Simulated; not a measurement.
## STM study: PW(001) (Pnma bulk, 6 atomic planes (those closer than 0.6 Å count as one), 8 Å, WP-terminated)

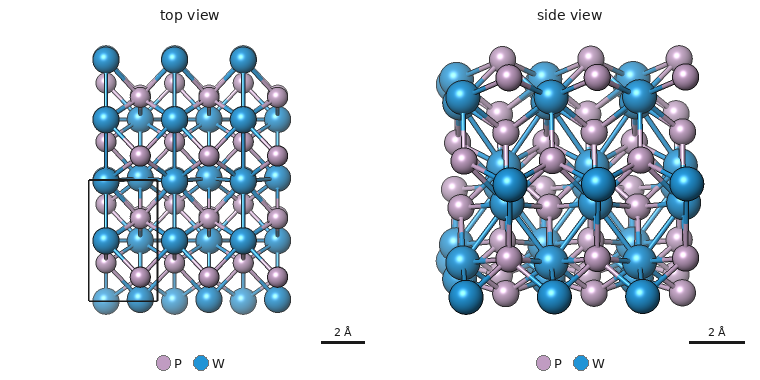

The relaxed structure from above and from the side.

Method: DFT PBE, scalar-relativistic, plane waves, PAW. Cutoff 420 eV, 18 × 10 k-points, Gaussian smearing 0.05 eV, dipole correction. The slab is a cut without reconstruction beyond its cell, at the source's lattice constants, with its lower half held fixed and the rest relaxed. No spin polarisation. Spin–orbit coupling is left out; with W it can shift levels and gaps. The run warns that the functional's potential is rough in the thin density of the vacuum, where the tip is; weak contrasts and barriers may feel it.

The STM signal is simulated in the Tersoff–Hamann approximation. Bias windows are sharp sums over the levels of the k mesh.

Input file:

```yaml
crystal:
  lattice:
    - [3.238, 0.0, 0.0]
    - [0.0, 5.717, 0.0]
    - [0.0, 0.0, 25.8359398418]
  atoms:
    - { symbol: P, position: [0.75, 0.7, 0.3483519491] }
    - { symbol: W, position: [0.25, 0.0, 0.3615910592] }
    - { symbol: W, position: [0.25, 0.5, 0.3976977394] }
    - { symbol: P, position: [0.75, 0.2, 0.4109368595] }
    - { symbol: P, position: [0.25, 0.8, 0.4687075398] }
    - { symbol: W, position: [0.75, 0.5, 0.4819466599] }
    - { symbol: W, position: [0.75, 0.0147884071, 0.5215387297] }
    - { symbol: P, position: [0.25, 0.3150402374, 0.5479865087] }
    - { symbol: P, position: [0.75, 0.6818762569, 0.5784446283] }
    - { symbol: W, position: [0.25, -0.010513503, 0.6134889671] }
    - { symbol: W, position: [0.25, 0.4968727735, 0.6338266441] }
    - { symbol: P, position: [0.75, 0.1978099238, 0.6694607163] }
basis:
  ecutwfc: 420.0
  fft_grid_basis: typed
kpoints:
  mp_grid: { grid: [18, 10, 1] }
hamiltonian:
  xc: pbe
  pseudopotentials: { kind: paw }
scf:
  occupations: { method: gaussian, width: 0.05 }
output:
  forces: true
  eigenvalues: true
  band_densities:
    - { e_range: [-2.0, -1.0] }
    - { e_range: [-1.0, -0.5] }
    - { e_range: [-0.5, -0.25] }
    - { e_range: [-0.25, 0.0] }
    - { e_range: [0.0, 0.25] }
    - { e_range: [0.25, 0.5] }
    - { e_range: [0.5, 1.0] }
    - { e_range: [1.0, 1.5] }
  band_residual_tolerance: 1.0e-05
  write_potential: true
  elf: true
  write_density: true
  volumetric_format: npy
efield:
  axis: 3
  dipole_correction: true
  ramp_width: 0.04
checkpoint:
  read: start.run
  write: ck
  compress: false
  write_wavefunctions: false
  write_every: 100000
```

Run with:

```sh
dft run input.yaml --threads 1 --pin off --max-ram 2211MiB --backend cpu --events-out ev --progress --plain --runs-dir out
```

Cost without the relaxation before it: 21 min on 1 thread of Arm Neoverse N1 (shared host), peak memory 1.8 GiB.

## 1. Approach curves

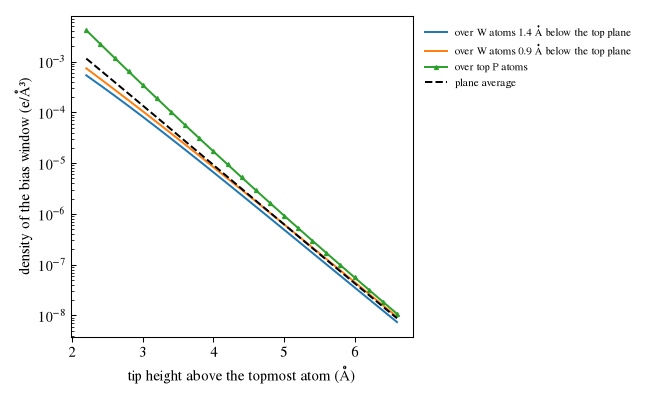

Approach curves over this surface at a sample bias of −2.00 V.

> Estimate the decay constant and the apparent barrier, and compare with the vacuum level, which the run puts 4.80 eV above zero bias.

Near 4 Å the plane average falls as exp(−2.70 z/Å), a factor of 15 per ångström, which gives an apparent barrier of 6.9 eV (0.952 eV Å² times the slope squared). The apparent barrier is well above 4.80 eV. At 4 Å the 0.25 eV of states nearest the highest filled state carry 9 % of the density, so deeper states, or ones away from the zone centre, set the barrier.

## 2. Barrier map

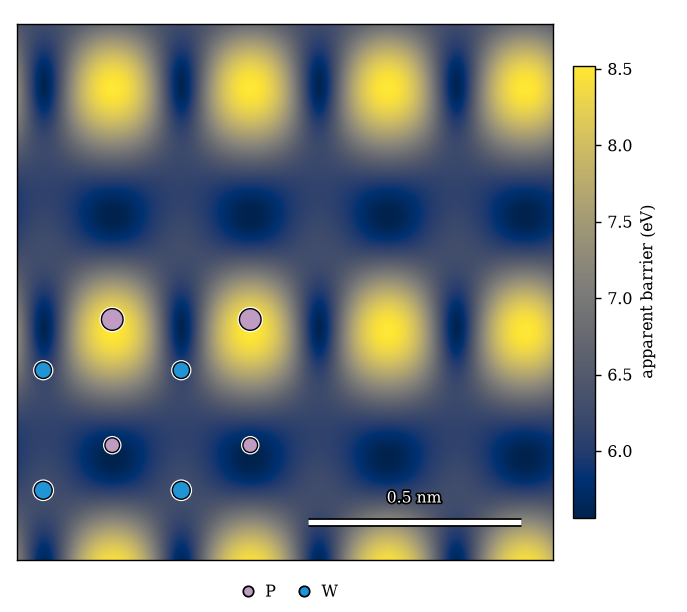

Map of the apparent barrier height, 0.952 eV Å² × (d ln I/dz)², 3.8 Å above this surface at −0.25 V; lighter colours are higher.

> Where is the apparent barrier highest and lowest, and over what range?

It is highest, 8.5 eV, over the top P atoms, and lowest, 5.6 eV, over the sites above the P atoms 2.4 Å below the top plane. The vacuum level lies 4.80 eV above zero bias. The high values lie on or round the bright spots: there the density falls fastest, as the corrugation dies out with height.

## 3. Bias series

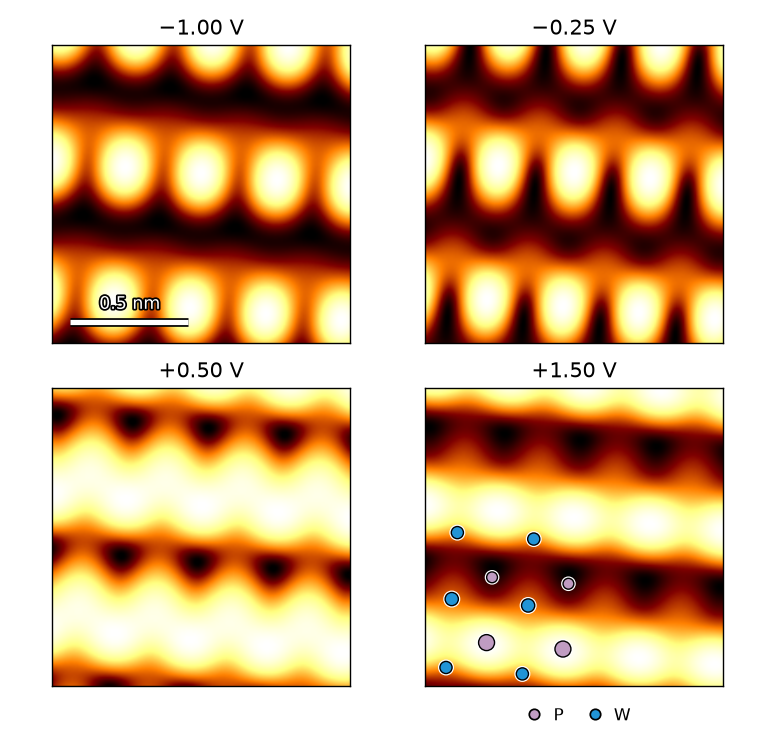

Constant-current images of this surface at 4 sample biases, each on its own colour scale; the last has the atoms seen from above drawn over one corner (deeper ones smaller).

> How do the images change with bias?

| bias | set point (e/Å³) | corrugation | brightest over |
| --- | --- | --- | --- |
| −1.00 V | 1.7 × 10⁻⁵ | 53 pm | top P atoms |
| −0.25 V | 3.1 × 10⁻⁶ | 53 pm | top P atoms |
| +0.50 V | 1.4 × 10⁻⁵ | 73 pm | top P atoms and points 2.0 Å to the side of the top P atoms |
| +1.50 V | 6.8 × 10⁻⁵ | 72 pm | top P atoms |

The slab has states at the Fermi level, so this model gives a current down to small biases. Its work function (top face) is 4.80 eV.
